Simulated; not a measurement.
# Run report: Ta$_{6}$C, single-point calculation

Ta$_{6}$C (slab, 7 atoms in the cell), computed with DFT PBEsol, scalar-relativistic, plane waves, PAW, no spin polarisation.

The structure derives from an entry of the Crystallography Open Database. It belongs to a series of runs on one base structure; here: C lifted by +0.70 A from its best place. Figures and captions count atoms from 1; the log counts them from 0 in places.

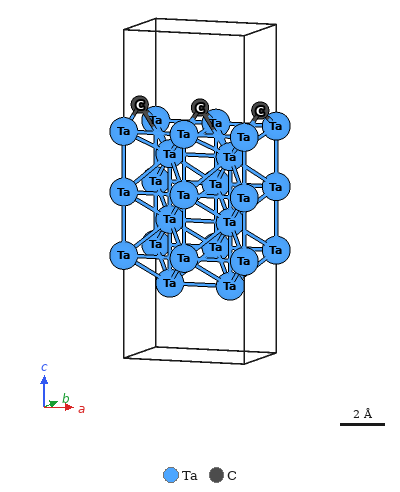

**Figure 1.** The structure (ball-and-stick view of the 2 × 1 repeat of the cell, with the vacuum cut short, seen slightly off an axis). An atom can appear more than once, as a periodic image.

## Summary

```csv
quantity,value
outcome,converged
electrons treated,82
free energy,−59078.1821 eV
"work function, top face",6.12 eV
"work function, bottom face",3.85 eV
Fermi energy,3.316 eV
gap on the k-point mesh,none (metallic)
work function (upper face),6.12 eV
largest force (length of the vector),3.609 eV/Å
hardware,"2 threads of Arm Neoverse V2, 24 GiB of memory available, shared host"
wall time,27 s (CPU time 53 s)
peak memory,0.65 GiB
```

## Remarks

Warnings of the run: the exchange-correlation potential is rough where the density is thin. Spin–orbit coupling is left out, which matters for Ta.

## The input
```yaml
crystal:
  lattice:
    - [2.952588334, 0.0, 0.0]
    - [0.0, 4.1755904661, 0.0]
    - [0.0, 0.0, 26.3814708351]
  atoms:
    - { symbol: Ta, position: [0.5, 0.5, 0.3221958341] }
    - { symbol: Ta, position: [0.0, 0.0, 0.3781553435] }
    - { symbol: Ta, position: [0.5, 0.5, 0.434114853] }
    - { symbol: Ta, position: [0.0, 0.0, 0.4894831972] }
    - { symbol: Ta, position: [0.5, 0.5, 0.5494072472] }
    - { symbol: Ta, position: [0.0, 0.0, 0.5956583999] }
    - { symbol: C, position: [0.0, 0.5, 0.6329170798] }
basis:
  ecutwfc: 420
kpoints:
  mp_grid: { grid: [10, 7, 1] }
hamiltonian:
  xc: pbesol
scf:
  occupations: { method: gaussian, width: 0.1 }
output:
  forces: true
  stress: true
  eigenvalues: true
  write_density: true
  write_potential: true
  elf: true
  volumetric_format: npy
efield:
  axis: 3
  dipole_correction: true
  ramp_width: 0.04
```

Command:
```bash
dft run input.yaml --threads 2 --pin off --max-ram 5120MiB --backend cpu --events-out ev --progress --plain --runs-dir out
```

## Output
```
Engine: dft, aarch64-unknown-linux-gnu
Pseudopotentials: kind: paw
Pseudopotential: Ta, paw, valence charge 13, recommended cutoff 420 eV (normal), Ta.paw
Pseudopotential: C, paw, valence charge 4, recommended cutoff 420 eV (normal), C.paw
Functional definition: PBEsol
  exchange = pbesol_x
  correlation = pbesol_c
Crystal: 7 atoms, lattice volume = 325.252 Å³
Basis set: ecut = 420 eV, 6313 PW (Γ), exchange–correlation on 40×60×360 points (8 copies of the dense FFT grid, shifted against one another)
Bands: 50, of which v1, the nominal top of the filled ones, is band 41 counted from 1 (40 counted from 0)
Symmetry: 4 space group operations
Space group: Pmm2 (ITA 25), of the structure as read, at distance tolerance 6.9e-5 Å
k-points: 24 of 70
Non-local potential: Ta, projectors of the file, l = 0: 3, l = 1: 2, l = 2: 2, l = 3: 1
Non-local potential: C, projectors of the file, l = 0: 2, l = 1: 2, l = 2: 1
PAW form: soft (Blöchl's): semilocal exchange-correlation on the pseudo side does not see the compensation charge
PAW frozen core: Ta, regenerated for the run's functional, and the local potential with it (the file was generated under x = pbe(κ = 0.804, μ = 0.2195149727645171), c = pbe(β = 0.06672455060314922))
PAW frozen core: C, regenerated for the run's functional, and the local potential with it (the file was generated under x = pbe(κ = 0.804, μ = 0.2195149727645171), c = pbe(β = 0.06672455060314922))
PAW one-centre angular grid: Ta, 590 points (default); XC on 64 Gauss nodes
PAW one-centre angular grid: C, 110 points (default); XC on 64 Gauss nodes
Initial density: superposition of atomic densities (neutral atoms: chi_scale 0, normalization atom), corrected by the library's trained network
Initial wavefunctions: pseudopotential atomic-orbital guess
Functional: x = pbesol(κ = 0.804, μ = 0.12345679012345678), c = pbesol(β = 0.046)
SCF iter   1: F=—  HF=-59078.241481 eV  |F-HF|=—  |Δ(HF+E_count)|=         —  Δρ=6.40e-3  dr2=2.70e0  ethr=1.77e-3  p=-0.101 e·Å  D=-5.61e-2 V/Å  ΔV_dip=1.48 eV  dr2_dipole=1.30e0  V_vac-E_F(+/−)=5.82/4.34 eV  ⟨swp⟩=9.8  Hψ=5989  notcnv=0
efield: sawtooth ramp at fractional position 0.9576 (placed from the atoms, in the widest stretch of the axis that holds none; the zero of the levels goes with the place), width 0.0400; the density the first Hamiltonian is built on has a dipole p = -0.101 e·Å; the dipole correction subtracts the counter field D = -5.61e-2 V/Å, which shifts the + side's vacuum level by +1.48 eV against the − side's; the planar-averaged density in the ramp window peaks in size at 1.8e-5 e/Å³
preconditioner: auto → LDOS  [metal: Δε(μ)=0.008 eV  Ē_g=3.920 eV  σ=0.100 eV  W_gap=0.05  n_scr=50 (ndim 8)  ℏωp=12.0 eV  f_vac=0.565  D(μ)=9.09/eV (n_scr^D=62)  β→1.0]
SCF iter   2: F=—  HF=-59078.180543 eV  |F-HF|=—  |Δ(HF+E_count)|=   6.09e-2  Δρ=2.07e-3  dr2=2.72e-2  ethr=1.77e-3  p=-0.150 e·Å  D=-8.37e-2 V/Å  ΔV_dip=2.21 eV  dr2_dipole=2.36e-5  V_vac-E_F(+/−)=6.10/3.89 eV  ⟨swp⟩=1.6  Hψ=1406  notcnv=0  defer=13
SCF iter   3: F=—  HF=-59078.182685 eV  |F-HF|=—  |Δ(HF+E_count)|=   2.14e-3  Δρ=8.57e-4  dr2=7.93e-3  ethr=3.31e-5  p=-0.151 e·Å  D=-8.38e-2 V/Å  ΔV_dip=2.21 eV  dr2_dipole=1.74e-3  V_vac-E_F(+/−)=6.11/3.90 eV  ⟨swp⟩=2.0  Hψ=2048  notcnv=0  defer=25
SCF iter   4: F=—  HF=-59078.181919 eV  |F-HF|=—  |Δ(HF+E_count)|=   7.66e-4  Δρ=2.58e-4  dr2=6.57e-4  ethr=9.68e-6  p=-0.154 e·Å  D=-8.54e-2 V/Å  ΔV_dip=2.25 eV  dr2_dipole=9.81e-5  V_vac-E_F(+/−)=6.12/3.86 eV  ⟨swp⟩=2.2  Hψ=2024  notcnv=0  defer=25
SCF iter   5: F=—  HF=-59078.181923 eV  |F-HF|=—  |Δ(HF+E_count)|=   4.30e-6  Δρ=7.57e-5  dr2=4.91e-5  ethr=8.02e-7  p=-0.154 e·Å  D=-8.56e-2 V/Å  ΔV_dip=2.26 eV  dr2_dipole=2.46e-8  V_vac-E_F(+/−)=6.12/3.86 eV  ⟨swp⟩=3.1  Hψ=2171  notcnv=0  defer=25
SCF iter   6: F=—  HF=-59078.182051 eV  |F-HF|=—  |Δ(HF+E_count)|=   1.28e-4  Δρ=2.55e-5  dr2=6.25e-6  ethr=5.99e-8  p=-0.154 e·Å  D=-8.58e-2 V/Å  ΔV_dip=2.26 eV  dr2_dipole=3.56e-7  V_vac-E_F(+/−)=6.12/3.86 eV  ⟨swp⟩=2.2  Hψ=1629  notcnv=0  defer=17
SCF iter   7: F=—  HF=-59078.182052 eV  |F-HF|=—  |Δ(HF+E_count)|=   1.26e-6  Δρ=6.27e-6  dr2=4.84e-7  ethr=7.62e-9  p=-0.155 e·Å  D=-8.60e-2 V/Å  ΔV_dip=2.27 eV  dr2_dipole=4.85e-9  V_vac-E_F(+/−)=6.12/3.85 eV  ⟨swp⟩=2.2  Hψ=1597  notcnv=0  defer=17
SCF iter   8: F=-59078.182053 eV  HF=-59078.182053 eV  |F-HF|=1.99e-8  |Δ(HF+E_count)|=   1.80e-7  Δρ=2.27e-6  dr2=5.16e-8  ethr=1.22e-10  p=-0.155 e·Å  D=-8.61e-2 V/Å  ΔV_dip=2.27 eV  dr2_dipole=3.08e-10  V_vac-E_F(+/−)=6.12/3.85 eV  ⟨swp⟩=22.0  Hψ=11338  notcnv=0
SCF 1 converged in 8 iterations: F = -59078.182053 eV  dr2 = 5.16e-8
  greatest PAW one-centre occupation: 1.000 electrons in one spin orbital (limit 2), on the Ta atom at site 5 (counted from 0), in its partial waves of l = 0
WARN: The output density's exchange-correlation potential varies sharply where the density is thin. Do not read a vacuum level from v_tot or v_xc, or from such a field of the output density. On a cell that repeats whose density bears no net charge and no dipole along the vacuum's axis use v_es (v_loc + v_h of the components); under efield.dipole_correction with no amplitude use v_es + v_field, which holds any external_charges[].barrier, or the levels of the report's work_function block, which leave it out; under a non-zero efield.amplitude the vacuum is tilted and has no level; on a cell that repeats and bears such a dipole with no correction it is tilted too, and efield.dipole_correction with no amplitude gives each side of its ramp a level where efield: is served; in a cell that repeats whose density bears a net charge (total_charge, or a fill off its count) it is curved and has none; of a slab under crystal.periodic whose density bears no net charge use v_es, which has a level on each side, short of where the two are joined; of another it falls or rises all the way out and has none; of a slab beside external_charges read slab_vacuum_level instead, which it has where they leave it neutral. The grid or the basis barely resolves most such structure, and the values can differ between equally converged runs; as a rule a tighter scf.convergence.dr2_threshold does not remove it. Where the density itself ripples (under the LDA too) a higher basis.ecutwfc lessens it. The files hold the spikes' plane waves up to the density's cutoff. Files: v_tot_of_output_density and the like, and their columns of v_z.tsv (output.write_potential); v_xc_of_output_density and the like, and their columns of v_comp_z.tsv (output.write_potential_components). Measured: with its Gaussian average of σ = 0.25 Å subtracted twice, the exchange-correlation potential is over 0.1 eV at 5 of the grid points where the equally averaged density (valence and model cores) is under 1e-3 e/Å³, and 0.122 eV at the most among them, at an averaged density of 8.2e-9 e/Å³. The input density's (outcome.potential() and, of a run that writes arrays, v_tot and v_xc) is over 0.1 eV, so measured, at 40 points of its own thin density, 0.175 eV at the most. See output.write_potential in the manual, Limitations
SCF converged after 8 iterations
Free energy (F): -59078.182053 eV
Harris-Foulkes:  -59078.182053 eV  (|F-HF|=1.99e-8)
Internal energy: -59078.136353 eV  (E = F + TS)
E sigma→0 (E₀):  -59078.159203 eV
Entropy (-TS):   -0.045700 eV (-6.529 meV/atom)
Fermi energy:    3.316263 eV
Dipole field:    D = -0.086034 V/Å  (p = -0.154642 e·Å, saw-weighted, corrected)
Work function:   Φ+ = 6.1215 eV   Φ− = 3.8518 eV
Levels:          The Fermi level and band energies are counted from a zero that moves with the ramp; work functions are not
--- Per-component energies (eV) ---
  E_band       = -1852.700315
  E_kinetic    = 2264.206723
  E_local      = -95647.204460  (includes V_loc(G=0)·N_el)
  E_nonlocal   = 130.600308
  E_hartree    = 46682.037424
  E_xc         = -1340.285460
  E_vxc        = -1269.846099  (∫ρ·V_xc dr)
  E_paw        = -49727.320574  (= ΣΔE_a)
  E_vpaw       = -693.102333  (= ΣTr[D̂ρ^β])
  E_aug_tail   = 0.000920  (compensation charges beyond the density's cutoff)
  E_efield     = 0.006652  (sawtooth field / dipole correction)
  E_vefield    = -1.418352  (∫n·V_field dr)
  E_ewald      = 38558.519135
  E_core_change = 1.302979  (= ΣΔE_core)
  E_smearing   = -0.045700  (= −TS)
  E_closure    = 0.000000  (closes the sum)
  Σ components = -59078.182053   (vs F -59078.182053, Δ=0.00e0)
--- Forces (eV/Å), atoms counted from 1 ---
  atom   1  Ta     0.00000000     0.00000000     1.45243449
  atom   2  Ta     0.00000000     0.00000000    -1.49678679
  atom   3  Ta     0.00000000     0.00000000    -0.06273425
  atom   4  Ta     0.00000000     0.00000000    -0.16146394
  atom   5  Ta     0.00000000     0.00000000     0.27242721
  atom   6  Ta     0.00000000     0.00000000     3.60507652
  atom   7  C      0.00000000     0.00000000    -3.60906351
  max |Σ_I F_I| component: 1.10e-4 eV/Å
--- Stress (GPa, compression-positive) ---
       -2.035079       0.000000       0.000000
        0.000000      -4.776600       0.000000
        0.000000       0.000000      -2.488216
  P = ⅓ Tr σ = -3.1000 GPa (-31.000 kbar)
--- Band table (eV; the first three rows and the last of 24) ---
  k-point 0: bands = ["-64.6327", "-64.2233", "-64.1961", "-64.0961", "-64.0897", "-63.9887", "-31.2853", "-31.2708", "-31.1641", "-30.9579", "-30.9068", "-30.8667", "-30.7494", "-30.7008", "-30.5988", "-30.5928", "-30.5632", "-30.4593", "-30.3032", "-30.2905", "-30.2453", "-30.2337", "-30.1520", "-30.1492", "-6.8444", "-4.1880", "-2.5414", "-0.9988", "-0.7146", "-0.1718", "0.2026", "0.5737", "1.1300", "1.3241", "1.5502", "2.4571", "2.5333", "2.8797", "3.3350", "3.3885", "3.5246", "3.8408", "4.0259", "4.1805", "4.4277", "4.6113", "4.8846", "5.2587", "5.7099", "5.7496"]
  k-point 1: bands = ["-64.6322", "-64.2176", "-64.1943", "-64.0988", "-64.0927", "-63.9910", "-31.3311", "-31.2246", "-31.1753", "-31.0420", "-30.9293", "-30.7831", "-30.7436", "-30.6907", "-30.6194", "-30.5745", "-30.4915", "-30.4503", "-30.3251", "-30.3060", "-30.2492", "-30.2188", "-30.1811", "-30.1678", "-6.6806", "-3.9533", "-2.4538", "-0.9995", "-0.8238", "-0.1945", "0.1561", "0.3685", "1.3313", "1.4552", "1.7749", "2.4257", "2.6460", "3.0908", "3.1750", "3.3844", "3.7620", "3.8098", "3.9698", "4.1206", "4.1632", "4.4097", "4.4983", "5.0517", "5.6357", "5.8554"]
  k-point 2: bands = ["-64.6311", "-64.2022", "-64.1901", "-64.1117", "-64.0952", "-63.9963", "-31.3744", "-31.2363", "-31.1839", "-31.0541", "-30.9864", "-30.7798", "-30.7305", "-30.6425", "-30.5366", "-30.5232", "-30.4504", "-30.4250", "-30.3274", "-30.3156", "-30.2919", "-30.2651", "-30.2073", "-30.2030", "-6.2821", "-3.2831", "-2.1956", "-1.2565", "-0.7941", "-0.4444", "-0.3204", "0.6862", "1.4642", "1.7028", "2.1644", "2.4792", "2.7367", "2.8939", "3.2606", "3.4845", "3.5221", "3.8171", "3.8900", "4.0124", "4.2457", "4.3411", "4.4658", "4.4814", "5.2366", "5.4019"]
  k-point 23: bands = ["-64.5971", "-64.1526", "-64.1458", "-64.0974", "-64.0622", "-63.9672", "-31.3913", "-31.3066", "-31.2792", "-31.2581", "-31.1996", "-31.0785", "-30.9890", "-30.8751", "-30.8120", "-30.7109", "-30.6557", "-30.5542", "-30.4921", "-30.4361", "-30.3958", "-30.3415", "-30.2924", "-30.2812", "-4.6874", "-1.1781", "-1.0117", "-0.2931", "0.0435", "0.5611", "0.7104", "1.0855", "1.4579", "1.6336", "1.7576", "2.0721", "2.6405", "2.7738", "3.0663", "3.1637", "3.1769", "3.3168", "3.5865", "3.8115", "4.1210", "4.9273", "5.0163", "5.0358", "5.3464", "5.7429"]
```

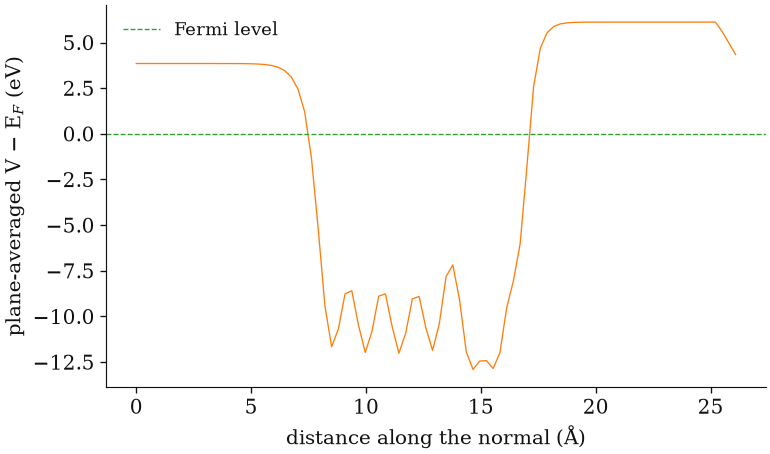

**Figure 2.** Plane average of the electrostatic potential energy of an electron across the cell, from the Fermi level. The vacuum level lies 6.12 eV above the Fermi level on the upper side and 3.85 eV on the lower.

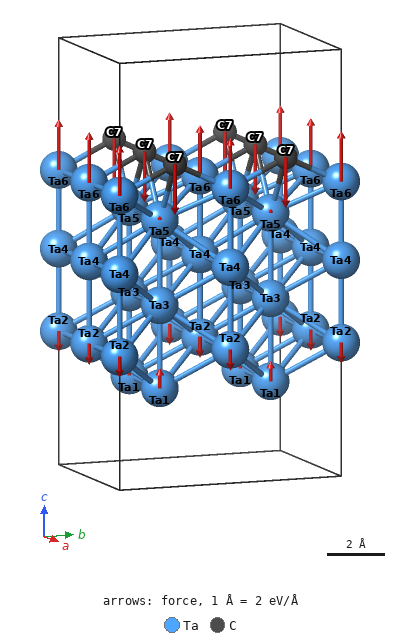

**Figure 3.** Forces on the atoms as red arrows (ball-and-stick view of the 2 × 2 repeat of the cell, with the vacuum cut short, seen slightly off an axis; atoms are numbered from 1 in the order of the input); the smallest are left out. The largest act on C7 (3.61 eV/Å); Ta6 (3.61 eV/Å); Ta2 (1.50 eV/Å); Ta1 (1.45 eV/Å). The geometry is not a stationary point of this energy.

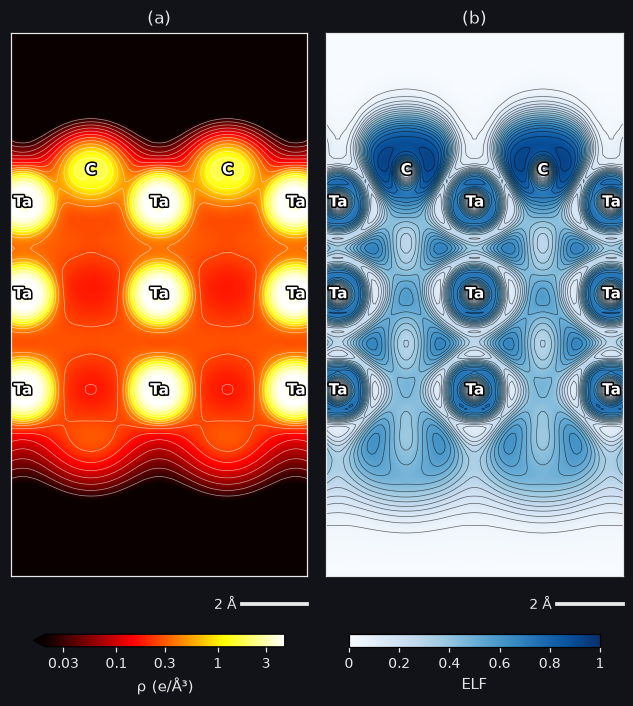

**Figure 4.** (a) valence charge density (pseudo); (b) ELF on the (100) plane of the calculation cell, a cut from vacuum to vacuum. The section cuts through Ta and C sites. Ta–C (2.31 Å): the density is about 0.53 e/Å³ at the midpoint; the ELF is about 0.30 at the midpoint (a polar contact without a shared pair, in a metal). Ta–Ta (2.80 Å): ρ is about 0.37 e/Å³ halfway; the ELF is about 0.35 at the midpoint; no localised pair between them. Ta–Ta (2.94 Å): the density is about 0.28 e/Å³ at the midpoint; the ELF is about 0.30 at the midpoint (no localised pair between them). The density dies away to nearly zero in the vacuum. The strong features right at Ta lie inside the PAW spheres (semicore, d or f shells) and say nothing about bonding. The fields are those of the smooth PAW valence density.

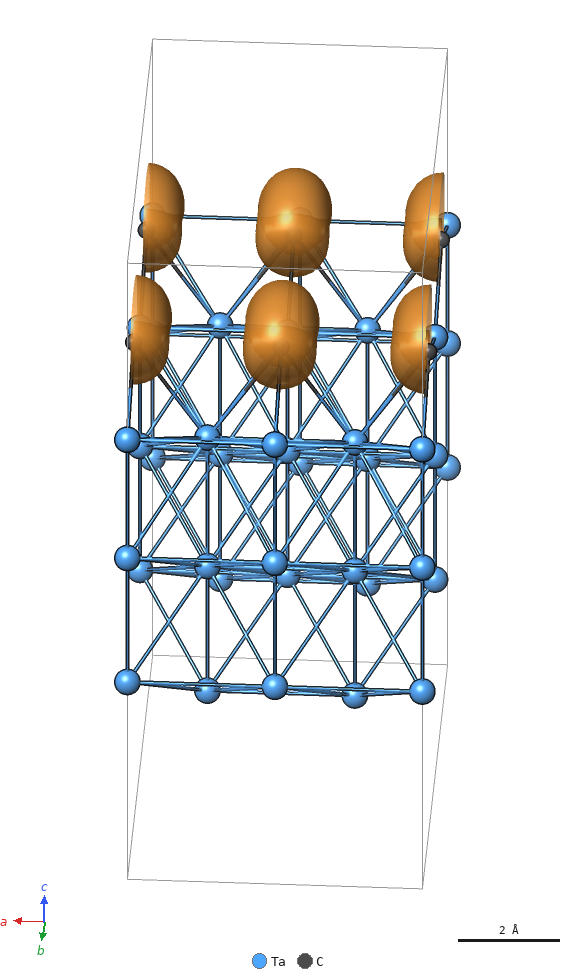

**Figure 5.** Isosurface of the ELF at 0.75 (orange), seen at an oblique angle. Core shells and regions of very low density are left out. Sticks mark near contacts. Along the contacts the grid gives the following. Ta–C (2.31 Å): the ELF is about 0.30 at the midpoint (a polar contact without a shared pair, in a metal). Ta–Ta (2.80 Å): the ELF is about 0.35 at the midpoint; no localised pair between them.
